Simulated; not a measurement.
# Density of states of TiTe₂

TiTe₂ (space group P3̄m1, No. 164); a = 3.777 Å and c = 6.498 Å. Calculated with the PBE functional and spin–orbit coupling (a plane-wave cutoff of 420 eV and 12 × 12 × 4 k-points); the density of states was taken on 18 × 18 × 8 k-points. The curves are smoothed (Gaussian, σ = 0.29 eV). Zero is the Fermi level. Much of the empty weight without a curve is what the projection leaves unassigned; the run counts them as Ti 4p, though other empty shells have a part in them.

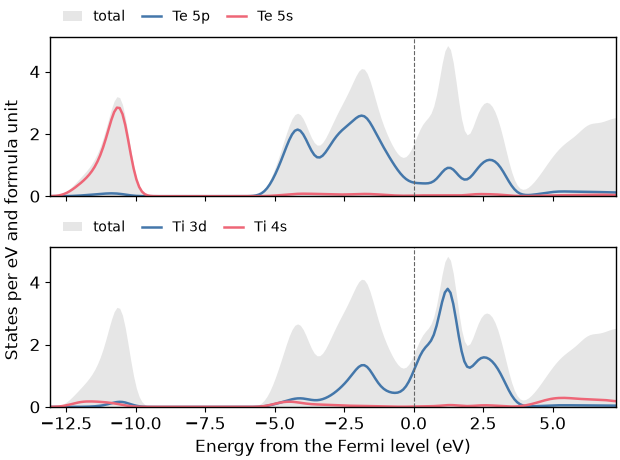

At the Fermi level lie 1.6 states per eV and formula unit, mostly Ti 3d (70 %) with Te 5p (25 %). From the Fermi level filled states run without a break down to −5.3 eV; the lowest 1 eV of this range is mainly Te 5p (78 %). The highest peak of filled states in the plot, at about −1.9 eV, is mainly Te 5p (62 %) with Ti 3d (34 %).

By the usual oxidation states every shell is full or empty here, so PBE may have closed a gap that the real material has.

Run time: 4.5 min on 2 threads of Arm Neoverse V1, shared host (SCF, bands and DOS, PBE, spin-orbit, TiTe2, 3 atoms, k-mesh 12×12×4, cutoff 420 eV, dense mesh 18×18×8).
